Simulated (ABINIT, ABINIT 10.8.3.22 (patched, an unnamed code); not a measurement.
**Ca2Ge (Fm-3m): G0W0 with ABINIT, start to end**

Wanted: ground state, empty states, screening and self-energy for Ca2Ge (Fm-3m).

Method: LDA and many-body steps on it, plane waves, in ABINIT 10.8.3.22 (patched build).

**1. Starting point**

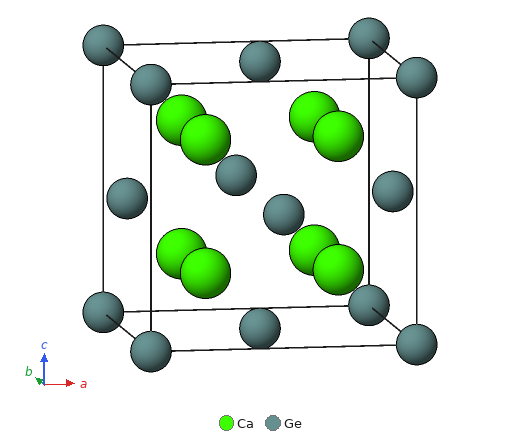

Start, viewed slightly off an axis; calcium green, germanium teal. This picture shows the conventional cell, with its axes. Some periodic images of atoms are drawn too.

The cell and positions are those that the Materials Project relaxed with its own functionals (PBE, PBE+U or r2SCAN), kept fixed.

**2. Ground state**

This step: ABINIT 10.8.3.22 (patched build); DFT, LDA, plane waves, norm-conserving pseudopotentials.

The ground-state density comes first.

run.abi

```
acell 3*1.0 Angstrom
rprim 
  -0.000000000000 3.593705330000 3.593705330000
  3.593705330000 -0.000000000000 3.593705330000
  3.593705330000 3.593705330000 -0.000000000000
ntypat 2
znucl 20 32
natom 3
typat 1 1 2
xred 
  0.750000000000 0.750000000000 0.750000000000
  0.250000000000 0.250000000000 0.250000000000
  0.000000000000 0.000000000000 0.000000000000
pp_dirpath "pseudos"
pseudos "Ca.upf, Ge.upf"
ecut 35
ngkpt 6 6 6
nshiftk 1
shiftk 0 0 0
kptopt 1
chksymbreak 0
nband 22
occopt 1
tolvrs 1e-10
nstep 60
prtwf 0
optforces 0
optstress 0
indata_prefix "in"
outdata_prefix "out"
tmpdata_prefix "tmp"
```

Run with:

```bash
abinit run.abi > log
```

Numbers of over 12 decimals in the logs are rounded to 6 here.

The log of the run:

```text
.Version 10.8.3.22 of ABINIT. v10.8.2 released Aug 2026.

 Symmetries : space group Fm -3 m (#225); Bravais cF (face-center cubic)
================================================================================
 Values of the parameters that define the memory need of the present run
     intxc =       0    ionmov =       0      iscf =       7    lmnmax =       6
     lnmax =       6     mgfft =      54  mpssoang =       3    mqgrid =    3001
     natom =       3  nloc_mem =       1    nspden =       1   nspinor =       1
    nsppol =       1      nsym =      48    n1xccc =    2501    ntypat =       2
    occopt =       1   xclevel =       1
-    mband =          22        mffmem =           1         mkmem =          16
       mpw =        6233          nfft =      157464          nkpt =          16
================================================================================
  Rough estimation (10% accuracy) of disk space for files :
================================================================================

--------------------------------------------------------------------------------
------------- Echo of variables that govern the present computation ------------
--------------------------------------------------------------------------------
 -outvars: echo values of preprocessed input variables --------
            acell      1.8897261259E+00  1.8897261259E+00  1.8897261259E+00 Bohr

      chksymbreak           0
             ecut      3.50000000E+01 Hartree
-          fftalg         112

              ixc       -1012
              kpt      0.00000000E+00  0.00000000E+00  0.00000000E+00
                       1.66666667E-01  0.00000000E+00  0.00000000E+00
                       3.33333333E-01  0.00000000E+00  0.00000000E+00
                       5.00000000E-01  0.00000000E+00  0.00000000E+00
                       1.66666667E-01  1.66666667E-01  0.00000000E+00
                       3.33333333E-01  1.66666667E-01  0.00000000E+00
                       5.00000000E-01  1.66666667E-01  0.00000000E+00
                      -3.33333333E-01  1.66666667E-01  0.00000000E+00
                      -1.66666667E-01  1.66666667E-01  0.00000000E+00
   [... 5 further rows ...]
                      -3.33333333E-01  3.33333333E-01  1.66666667E-01
                      -3.33333333E-01  5.00000000E-01  1.66666667E-01
         kptrlatt        6    0    0      0    6    0      0    0    6
          kptrlen      5.76245543E+01
P           mkmem          16
            natom           3
            nband          22
            ngfft          54      54      54
             nkpt          16
            nstep          60
             nsym          48
           ntypat           2
              occ      2.000000  2.000000  2.000000  2.000000  2.000000  2.000000
                       2.000000  2.000000  2.000000  2.000000  2.000000  2.000000
                       2.000000  2.000000  2.000000  2.000000  2.000000  0.000000
                       0.000000  0.000000  0.000000  0.000000
        optforces           0
        optstress           0
            prtwf           0
            rprim     -0.0000000000E+00  3.5937053300E+00  3.5937053300E+00
[...]
spgroup         225

           tolvrs      1.00000000E-10

             xred      7.5000000000E-01  7.5000000000E-01  7.5000000000E-01
[...]
znucl       20.00000   32.00000

================================================================================

 chkinp: Checking input parameters for consistency.

================================================================================
== DATASET  1 ==================================================================
-   mpi_nproc: 1, omp_nthreads: -1 (-1 if OMP is not activated)

--- !DatasetInfo
iteration_state: {dtset: 1, }
dimensions: {natom: 3, nkpt: 16, mband: 22, nsppol: 1, nspinor: 1, nspden: 1, mpw: 6233, }
cutoff_energies: {ecut:  35.0, pawecutdg:  -1.0, }
electrons: {nelect:   3.40000000E+01, charge:   0.00000000E+00, occopt:   1.00000000E+00, tsmear:   1.00000000E-02, }

 Real(R)+Recip(G) space primitive vectors, cartesian coordinates (Bohr,Bohr^-1):
 R(1)=  0.0000000  6.7911189  6.7911189  G(1)= -0.0736256  0.0736256  0.0736256
 R(2)=  6.7911189  0.0000000  6.7911189  G(2)=  0.0736256 -0.0736256  0.0736256
 R(3)=  6.7911189  6.7911189  0.0000000  G(3)=  0.0736256  0.0736256 -0.0736256
 Unit cell volume ucvol=  6.2640323E+02 bohr^3
 Angles (23,13,12)=  6.00000000E+01  6.00000000E+01  6.00000000E+01 degrees

 getcut: wavevector=  0.0000  0.0000  0.0000  ngfft=  54  54  54
         ecut(hartree)=     35.000   => boxcut(ratio)=   2.11197

--- Pseudopotential description ------------------------------------------------
- Ca Generated using ONCVPSP code by D. R. Hamann
- 20.00000  10.00000  180309                  znucl, zion, pspdat
12 -1012 2 -1 1724                            pspcod,pspxc,lmax,lloc,mmax
     nproj     2     2     2
  pspatm : epsatm=   12.51424511
         --- l  ekb(1:nproj) -->
[...]
pspatm: atomic psp has been read  and splines computed

- Ge Generated using ONCVPSP code by D. R. Hamann
- 32.00000  14.00000  201201                  znucl, zion, pspdat
12 -1012 2 -1 1524                            pspcod,pspxc,lmax,lloc,mmax
     nproj     2     2     2
  pspatm : epsatm=   30.29532310
         --- l  ekb(1:nproj) -->
[...]
pspatm: atomic psp has been read  and splines computed

   1.88100965E+03                                ecore*ucvol(ha*bohr**3)
--------------------------------------------------------------------------------

_setup2: Arith. and geom. avg. npw (full set) are    6194.023    6194.005

================================================================================

--- !BeginCycle
iteration_state: {dtset: 1, }
solver: {iscf: 7, nstep: 60, nline: 4, wfoptalg: 0, }
tolerances: {tolvrs: 1.00E-10, }

     iter   Etot(hartree)      deltaE(h)  residm     vres2
 ETOT  1  -164.01960293935    -1.640E+02 8.261E-01 1.338E+03
 ETOT  2  -166.19657673725    -2.177E+00 5.351E-02 4.190E+03
 ETOT  3  -166.54000238966    -3.434E-01 2.996E-02 1.018E+03
 ETOT  4  -166.64799713302    -1.080E-01 1.303E-02 3.869E+01
 ETOT  5  -166.65273300215    -4.736E-03 5.677E-03 3.563E+00
 ETOT  6  -166.65308371441    -3.507E-04 5.694E-03 8.042E-02
 ETOT  7  -166.65309157328    -7.859E-06 2.897E-03 1.036E-02
 ETOT  8  -166.65309236974    -7.965E-07 1.988E-03 1.500E-02
 ETOT  9  -166.65309382719    -1.457E-06 9.053E-04 3.667E-04
 ETOT 10  -166.65309387311    -4.591E-08 9.929E-04 7.417E-07
 ETOT 11  -166.65309387382    -7.147E-10 4.367E-04 1.004E-06
 ETOT 12  -166.65309387398    -1.605E-10 4.783E-04 2.694E-07
 ETOT 13  -166.65309387401    -2.393E-11 2.928E-04 2.796E-09
 ETOT 14  -166.65309387401    -1.791E-12 3.000E-04 8.710E-10
 ETOT 15  -166.65309387401     7.674E-13 1.869E-04 2.961E-10
 ETOT 16  -166.65309387402    -9.322E-12 1.847E-04 2.359E-12

 At SCF step   16       vres2   =  2.36E-12 < tolvrs=  1.00E-10 =>converged.

--- !ResultsGS
iteration_state: {dtset: 1, }
comment   : Summary of ground state results
lattice_vectors:
- [ -0.0000000,   6.7911189,   6.7911189, ]
- [  6.7911189,  -0.0000000,   6.7911189, ]
- [  6.7911189,   6.7911189,  -0.0000000, ]
lattice_lengths: [   9.60409,    9.60409,    9.60409, ]
lattice_angles: [ 60.000,  60.000,  60.000, ] # degrees, (23, 13, 12)
lattice_volume:   6.2640323E+02
convergence: {deltae: -9.322E-12, res2:  2.359E-12, residm:  1.847E-04, diffor:  0.000E+00, }
etotal    :  -1.66653094E+02
entropy   :   0.00000000E+00
fermie    :   1.26399375E-01
cartesian_stress_tensor: null
pressure_GPa: null
xred      :
- [  7.5000E-01,   7.5000E-01,   7.5000E-01, Ca]
- [  2.5000E-01,   2.5000E-01,   2.5000E-01, Ca]
- [  0.0000E+00,   0.0000E+00,   0.0000E+00, Ge]
cartesian_forces: null
force_length_stats: {min: null, max: null, mean: null, }

 Integrated electronic density in atomic spheres:
 ------------------------------------------------
 Atom  Sphere_radius  Integrated_density
[...]
2        2.00000          7.58149502
    3        2.00000         11.55149944
================================================================================

 ----iterations are completed or convergence reached----

 Mean square residual over all n,k,spin=   35.649E-07; max=  18.467E-05
 reduced coordinates (array xred) for    3 atoms
       0.750000000000      0.750000000000      0.750000000000
       0.250000000000      0.250000000000      0.250000000000
       0.000000000000      0.000000000000      0.000000000000
 rms dE/dt=  0.0000E+00; max dE/dt=  0.0000E+00; dE/dt below (all hartree)
    1       0.000000000000      0.000000000000      0.000000000000
    2       0.000000000000      0.000000000000      0.000000000000
    3       0.000000000000      0.000000000000      0.000000000000

 cartesian coordinates (angstrom) at end:
    1      5.390558     5.390558     5.390558
    2      1.796853     1.796853     1.796853
    3      0.000000     0.000000     0.000000
 length scales=  1.889726125908  1.889726125908  1.889726125908 bohr
              =  1.000000000000  1.000000000000  1.000000000000 angstroms
 prteigrs : about to open file out_EIG
 Fermi (or HOMO) energy (hartree) =   0.12640   Average Vxc (hartree)=  -0.32943
 Eigenvalues (hartree) for nkpt=  16  k points:
 kpt#   1, nband= 22, wtk=  0.00463, kpt=  0.0000  0.0000  0.0000 (reduced coord)
  -1.35584   -1.35421   -0.70687   -0.70687   -0.70687   -0.70596   -0.70596   -0.66819
  -0.66819   -0.66819   -0.66360   -0.66360   -0.66360   -0.14246    0.11188    0.11188
   0.11188    0.16926    0.19299    0.19299    0.30812    0.30816
 prteigrs : prtvol=0 or 1, do not print more k-points.

--- !EnergyTerms
iteration_state     : {dtset: 1, }
comment             : Components of total free energy in Hartree
kinetic             :  9.32968010972673E+01
hartree             :  5.04537386666274E+01
xc                  : -3.59686042710468E+01
Ewald energy        : -9.13927497086778E+01
psp_core            :  3.00287348631203E+00
local_psp           : -1.46148209551945E+02
non_local_psp       : -3.98969435925539E+01
total_energy        : -1.66653093874017E+02
total_energy_eV     : -4.53486170649361E+03
band_energy         : -2.01332121229148E+01

== END DATASET(S) ==============================================================
================================================================================

 -outvars: echo values of variables after computation  --------
           etotal     -1.6665309387E+02
            nband          22
             nkpt          16
          spgroup         225
 [... the other variables as echoed above ...]

 Calculation completed.
```

The job ended after 2.1 min (1 MPI rank of Arm Neoverse V1, shared host; peak memory 0.12 GiB).

This step gave:

```yaml
total_energy: -4534.8617 eV
gap: 0.5483 eV
k_of_the_valence_top: 0.5, 0.5, 0
k_of_the_conduction_bottom: 0.5, 0.5, 0
least_direct_gap: 0.5483 eV
```

The gap is direct, at (0.500, 0.500, 0.000).

**3. Empty states on the mesh, 2×2×2 mesh, 183 bands**

The sums over transitions need many empty states on a uniform mesh; this step solves for them.

run.abi, as its differences from that of step 2:

```diff
@@ -16,3 +16,3 @@
 ecut 35
-ngkpt 6 6 6
+ngkpt 2 2 2
 nshiftk 1
@@ -21,9 +21,10 @@
 chksymbreak 0
-nband 22
-occopt 1
-tolvrs 1e-10
+iscf -2
+irdden 1
+istwfk *1
+nband 183
+nbdbuf 16
+tolwfr 1e-09
 nstep 60
-prtwf 0
-optforces 0
-optstress 0
+prtvol 0
 indata_prefix "in"
```

Run with:

```bash
abinit run.abi > log
```

The log of the run:

```text
.Version 10.8.3.22 of ABINIT. v10.8.2 released Aug 2026.

 Symmetries : space group Fm -3 m (#225); Bravais cF (face-center cubic)
[... echo of the input left out ...]
== DATASET  1 ==================================================================
-   mpi_nproc: 1, omp_nthreads: -1 (-1 if OMP is not activated)

--- !DatasetInfo
iteration_state: {dtset: 1, }
dimensions: {natom: 3, nkpt: 3, mband: 183, nsppol: 1, nspinor: 1, nspden: 1, mpw: 6230, }
cutoff_energies: {ecut:  35.0, pawecutdg:  -1.0, }
electrons: {nelect:   3.40000000E+01, charge:   0.00000000E+00, occopt:   1.00000000E+00, tsmear:   1.00000000E-02, }

 Real(R)+Recip(G) space primitive vectors, cartesian coordinates (Bohr,Bohr^-1):
 R(1)=  0.0000000  6.7911189  6.7911189  G(1)= -0.0736256  0.0736256  0.0736256
 R(2)=  6.7911189  0.0000000  6.7911189  G(2)=  0.0736256 -0.0736256  0.0736256
 R(3)=  6.7911189  6.7911189  0.0000000  G(3)=  0.0736256  0.0736256 -0.0736256
 Unit cell volume ucvol=  6.2640323E+02 bohr^3
 Angles (23,13,12)=  6.00000000E+01  6.00000000E+01  6.00000000E+01 degrees

 getcut: wavevector=  0.0000  0.0000  0.0000  ngfft=  54  54  54
         ecut(hartree)=     35.000   => boxcut(ratio)=   2.11197

--- Pseudopotential description ------------------------------------------------
- Ca Generated using ONCVPSP code by D. R. Hamann
- 20.00000  10.00000  180309                  znucl, zion, pspdat
12 -1012 2 -1 1724                            pspcod,pspxc,lmax,lloc,mmax
     nproj     2     2     2
  pspatm : epsatm=   12.51424511
         --- l  ekb(1:nproj) -->
             0   10.026170    0.975458
             1    2.942990    0.445396
             2   -3.490458   -1.115963
 pspatm: atomic psp has been read  and splines computed

- Ge Generated using ONCVPSP code by D. R. Hamann
- 32.00000  14.00000  201201                  znucl, zion, pspdat
12 -1012 2 -1 1524                            pspcod,pspxc,lmax,lloc,mmax
     nproj     2     2     2
  pspatm : epsatm=   30.29532310
         --- l  ekb(1:nproj) -->
[...]
pspatm: atomic psp has been read  and splines computed

--------------------------------------------------------------------------------

================================================================================
 prteigrs : about to open file out_EIG
 Non-SCF case, kpt    1 (  0.00000  0.00000  0.00000), residuals and eigenvalues=
  1.18E-10  9.09E-10  1.55E-10  3.12E-10  5.75E-10  3.60E-10  5.04E-10  1.25E-10
  1.81E-10  5.14E-10  1.49E-10  2.23E-10  8.57E-10  5.15E-10  8.67E-11  1.74E-10
  2.76E-10  1.99E-10  1.00E-10  5.47E-10  1.26E-10  2.98E-10  5.30E-10  4.63E-10
[...]
5.82E-08  2.84E-07  1.27E-05  4.39E-05  3.02E-04  1.66E-04  1.29E-04
 -1.3558E+00 -1.3542E+00 -7.0687E-01 -7.0687E-01 -7.0687E-01 -7.0596E-01
 -7.0596E-01 -6.6819E-01 -6.6819E-01 -6.6819E-01 -6.6360E-01 -6.6360E-01
 -6.6360E-01 -1.4246E-01  1.1188E-01  1.1188E-01  1.1188E-01  1.6926E-01
[...]
2.7087E+00  2.7087E+00  2.7596E+00  2.7596E+00  2.7613E+00  2.7613E+00
  2.7613E+00  2.7966E+00  2.7966E+00  2.7966E+00  2.8917E+00  2.8917E+00
[...]
prteigrs : prtvol=0 or 1, do not print more k-points.

--- !ResultsGS
iteration_state: {dtset: 1, }
comment   : Summary of ground state results
lattice_vectors:
- [ -0.0000000,   6.7911189,   6.7911189, ]
- [  6.7911189,  -0.0000000,   6.7911189, ]
- [  6.7911189,   6.7911189,  -0.0000000, ]
lattice_lengths: [   9.60409,    9.60409,    9.60409, ]
lattice_angles: [ 60.000,  60.000,  60.000, ] # degrees, (23, 13, 12)
lattice_volume:   6.2640323E+02
convergence: {deltae:  0.000E+00, res2:  0.000E+00, residm:  9.962E-10, diffor:  0.000E+00, }
etotal    :  -1.66653094E+02
entropy   :   0.00000000E+00
fermie    :   1.26399375E-01
cartesian_stress_tensor: null
pressure_GPa: null
xred      :
- [  7.5000E-01,   7.5000E-01,   7.5000E-01, Ca]
- [  2.5000E-01,   2.5000E-01,   2.5000E-01, Ca]
- [  0.0000E+00,   0.0000E+00,   0.0000E+00, Ge]
cartesian_forces: null
force_length_stats: {min: null, max: null, mean: null, }

 Integrated electronic density in atomic spheres:
 ------------------------------------------------
 Atom  Sphere_radius  Integrated_density
[...]
================================================================================

 ----iterations are completed or convergence reached----

 Mean square residual over all n,k,spin=   48.967E-11; max=  99.619E-11
 reduced coordinates (array xred) for    3 atoms
[...]
0.250000000000      0.250000000000      0.250000000000
       0.000000000000      0.000000000000      0.000000000000

 cartesian coordinates (angstrom) at end:
    1      5.390558     5.390558     5.390558
    2      1.796853     1.796853     1.796853
    3      0.000000     0.000000     0.000000
 length scales=  1.889726125908  1.889726125908  1.889726125908 bohr
              =  1.000000000000  1.000000000000  1.000000000000 angstroms
 prteigrs : about to open file out_EIG
 Eigenvalues (hartree) for nkpt=   3  k points:
 kpt#   1, nband=183, wtk=  0.12500, kpt=  0.0000  0.0000  0.0000 (reduced coord)
[...]
2.63291    2.67587    2.67587    2.67587    2.68638    2.68638    2.68638    2.70875
   2.70875    2.70875    2.75959    2.75959    2.76132    2.76132    2.76132    2.79664
   2.79664    2.79664    2.89168    2.89175    2.89226    2.93366    2.93462
 prteigrs : prtvol=0 or 1, do not print more k-points.

== END DATASET(S) ==============================================================
================================================================================

 -outvars: echo values of variables after computation  --------
            nband         183
             nkpt           3
          spgroup         225
 [... the other variables as echoed above ...]

 Calculation completed.
```

The job ended after 2.3 min (1 MPI rank; peak memory 0.15 GiB).

Numbers from this step:

```yaml
gap: 0.5483 eV
k_of_the_valence_top: 0.5, 0.5, 0
k_of_the_conduction_bottom: 0.5, 0.5, 0
least_direct_gap: 0.5483 eV
k_points_computed: 3
lowest_point_of_the_top_converged_band_above_the_valence_top: 69.6606 eV
```

On this mesh the gap is 0.548 eV.

(Continued in part 2 of 2.)

[Paths, hosts, dates, memory and timing lines, banners, echoed tables and standing remarks are left out of the program output.]

[Logs are printed without paths, hosts, clocks, repeated set-up lines and the standing remarks that a program may print on its own settings, such as how far it seeks lower states.]

[Runs of the session that timed out or met a known fault of the program may be left out.]

[Hosts, paths, dates, database ids (printed as entryN), source tags and the programs' standing remarks are cut or masked in the printed files.]

[G0W0 gaps are taken among the corrected bands and points alone; a level outside them can change the order at an edge.]

[Where the unnamed code stands beside ABINIT at settings called matched, ABINIT's density can come from a denser mesh and the files from another edition; pairs whose starting gaps differed by over 0.03 eV were left out, so agreement reads better than it is.]
